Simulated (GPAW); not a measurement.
# Ca3GeS (model structure): what the settings do to the optical spectrum, part 2 of 2

Aim: to see which settings the spectrum of Ca3GeS (model structure) depends on. The structure is a model built here, which may or may not match a known phase. It was built so: All O replaced by S and Sn replaced by Ge in the Pm-3m structure of Ca3SnO. The cell given below was relaxed beforehand with the unnamed code.

GPAW 26.7.0; DFT, PBE, plane-wave PAW (GPAW data sets), scalar-relativistic, RPA, optical limit.

So far. Step 2 (Ground state): There are states at the Fermi level within the smearing, so the occupations stay smeared and the carriers get a Drude term.

## (8) Carrier damping, 0.01 eV (continued)

The Im ε has structure finer than the step of the table below, so its rows give means over 0.5 eV, whole bins alone (the curve runs from 0.305 to 9.22 eV). Peaks (eV: height): base run 0.72: 24.5, 1.52: 16.0, 1.99: 16.8, 2.82: 11.9; carrier damping, 0.01 eV 0.72: 24.5, 1.52: 16.0, 1.99: 16.8, 2.82: 11.9.

The runs together. Im ε against photon energy; means over each step:

| photon energy (eV) | base run | carrier damping, 0.01 eV |
| --- | --- | --- |
| 1.0 | 14.0 | 14.0 |
| 1.5 | 12.9 | 12.9 |
| 2.0 | 13.2 | 13.2 |
| 2.5 | 8.21 | 8.21 |
| 3.0 | 9.17 | 9.17 |
| 3.5 | 6.39 | 6.39 |
| 4.0 | 4.30 | 4.30 |
| 4.5 | 3.99 | 3.99 |
| 5.0 | 4.49 | 4.49 |
| 5.5 | 2.98 | 2.98 |
| 6.0 | 2.23 | 2.23 |
| 6.5 | 1.76 | 1.76 |
| 7.0 | 2.02 | 2.02 |
| 7.5 | 1.79 | 1.79 |
| 8.0 | 2.19 | 2.19 |
| 8.5 | 1.42 | 1.42 |

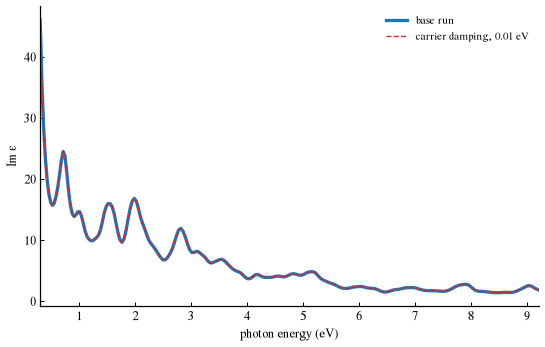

Im ε against photon energy.

## (9) Coarser mesh, 4×4×4

A change of the response mesh tests the sum over the zone.

This step: DFT, PBE, plane-wave PAW (GPAW data sets), scalar-relativistic, bands at fixed density (GPAW 26.7.0).

The input, nscf.py:

```python
from ase.dft.bandgap import bandgap
from gpaw import GPAW, FermiDirac

calc = GPAW('gs.gpw').fixed_density(kpts={'size': (4, 4, 4), 'gamma': True}, nbands=45, convergence={'bands': 39},
                                    occupations=FermiDirac(0.05), txt='nscf.txt')
print('gap (eV)', bandgap(calc, output=None)[0])
print('direct gap (eV)', bandgap(calc, direct=True, output=None)[0])
calc.write('full.gpw', mode='all')
```

Command:

```bash
OMP_NUM_THREADS=1 python nscf.py
```

Numbers of over 12 decimals in the logs are rounded to 6 here.

The program printed:

```text
Diagonalizing LCAO Hamiltonian
Converting LCAO to pw mode
convergence criteria:
- Maximum integral of absolute [eigenst]ate change: 4e-08 eV^2 / valence electron
maximum number of iterations: 150

SCF iterations
|iter     |      energy | eigst |  dens |
|iter:   1||             | +3.01 |       |
|iter:   2||             | +1.64 |       |
|iter:   3||             | +0.87 |       |
[...]
|iter:  11||             | -6.49 |       |
|iter:  12||             | -7.26 |       |
|iter:  13||             | -7.78c|       |
SCF steps: 13
  __  _  _
 | _ |_)|_||  |
 |__||  | ||/\| - 26.7.0

Versions:
  Python: 3.12.14
  ASE:    3.29.0
  Numpy:  2.5.5
  Scipy:  1.18.1
  Libxc:  7.0.0

Input parameters:
  mode=PW(ecut=500.0),
  convergence={'bands': 39},
  gpts=array([28, 28, 28]),
  kpts=MonkhorstPack(size=(4, 4, 4), gamma=True),
  maxiter=150,
  nbands=45,
  occupations=Occupations(name='fermi-dirac', width=0.05, fixmagmom=False),
  parallel={},
  xc=XC(name='PBE')

--- standard output ---
gap (eV) 0.0
direct gap (eV) 0.0
```

## (10) Dielectric function on the coarser mesh, 4×4×4

This step: DFT, PBE, plane-wave PAW (GPAW data sets), scalar-relativistic, RPA, optical limit (GPAW 26.7.0).

The input, df.py:

```python
from gpaw.response.df import DielectricFunction

df = DielectricFunction('full.gpw', frequencies={'type': 'nonlinear', 'domega0': 0.03, 'omega2': 8},
                        ecut=80,
                        eta=0.1,
                        nbands=39,
                        rate=0.05,
                        txt='df.txt')
for direction in ['x']:
    df.get_dielectric_function(xc='RPA', direction=direction, filename=f'df_{direction}.csv')
```

Command:

```bash
OMP_NUM_THREADS=1 python df.py
```

The program printed:

```text
Using integrator: PointIntegrator
NonLinearFrequencyDescriptor(from 0.000 to 49.084 eV, 463 points)
Nonperiodic BCs:  [False False False]
Using integrator: PointIntegrator
NonLinearFrequencyDescriptor(from 0.000 to 49.084 eV, 463 points)
Nonperiodic BCs:  [False False False]
Using integrator: PointIntegrator

Calculating chi0 body with:
    Ground state adapter containing:
    Number of spins: 1
    Number of kpoints: 64
    Number of irreducible kpoints: 10
    Number of completely occupied states: 17
    Number of partially occupied states: 26

[...]
Integral kind: spectral function wings

Calculating drude chi0 with:
    Number of frequency points:463
    Plasma frequency decay rate: 0.05 eV

    Ground state adapter containing:
    Number of spins: 1
    Number of kpoints: 64
    Number of irreducible kpoints: 10
    Number of completely occupied states: 17
    Number of partially occupied states: 26

Symmetries of q_c:
    Direct symmetries (Uq -> q): 48
    Indirect symmetries (TUq -> q): 0
In total 48 allowed symmetries.

10 groups of equivalent kpoints. 84.375% reduction.

Integral kind: intraband
Plasma frequency:
[[0.13+0.j 0.  +0.j 0.  +0.j]
 [0.  +0.j 0.13+0.j 0.  +0.j]
 [0.  +0.j 0.  +0.j 0.13+0.j]]
```

The sum runs over mesh points 0.30 Å⁻¹ apart with no interpolation, so peaks are partly noise of the mesh, and the Drude plasma energy, a sum over the Fermi surface, isn't converged.

The Im ε has structure finer than the step of the table below, so its rows give means over 0.5 eV, whole bins alone (the curve runs from 0.305 to 9.22 eV). Peaks (eV: height): base run 0.72: 24.5, 1.52: 16.0, 1.99: 16.8, 2.82: 11.9; dielectric function on the coarser mesh, 4×4×4 1.11: 30.3, 1.49: 17.4, 2.10: 18.5, 3.06: 10.0.

The runs together. The Im ε by photon energy; means over each step:

| photon energy (eV) | base run | dielectric function on the coarser mesh, 4×4×4 |
| --- | --- | --- |
| 1.0 | 14.0 | 19.9 |
| 1.5 | 12.9 | 14.1 |
| 2.0 | 13.2 | 14.1 |
| 2.5 | 8.21 | 7.94 |
| 3.0 | 9.17 | 9.30 |
| 3.5 | 6.39 | 6.76 |
| 4.0 | 4.30 | 4.48 |
| 4.5 | 3.99 | 4.00 |
| 5.0 | 4.49 | 4.11 |
| 5.5 | 2.98 | 3.23 |
| 6.0 | 2.23 | 2.04 |
| 6.5 | 1.76 | 2.14 |
| 7.0 | 2.02 | 1.93 |
| 7.5 | 1.79 | 1.71 |
| 8.0 | 2.19 | 2.49 |
| 8.5 | 1.42 | 1.32 |

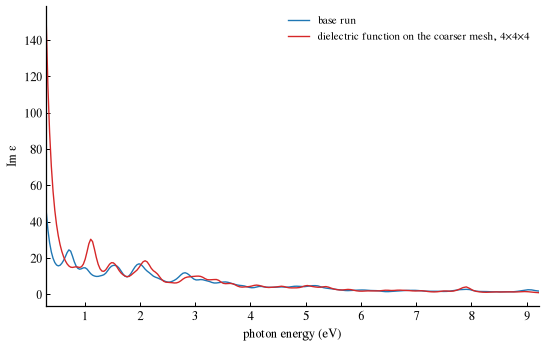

Im ε against photon energy.

## (11) Results

What this shows: The carriers' damping of 0.05 eV is typed, not computed; it shapes the response at the lowest energies. The curves end at 9 eV, about where the summed bands run out. GPAW's carrier term has the form −ωp²/(ω + i·rate)², which damps like twice the rate and fails at low energy, so the curves leave the lowest energies out. In the base run the sum runs over mesh points 0.20 Å⁻¹ apart with no interpolation, so peaks are partly noise of the mesh, and the Drude plasma energy, a sum over the Fermi surface, isn't converged.

[Machine, clock and banner lines and Python warnings are left out of the logs.]

[Logs are printed without paths, hosts, clocks, repeated set-up lines and the standing remarks that a program may print on its own settings, such as how far it seeks lower states.]

[Hosts, paths, dates, database ids (printed as entryN), source tags and the programs' standing remarks are cut or masked in the printed files.]
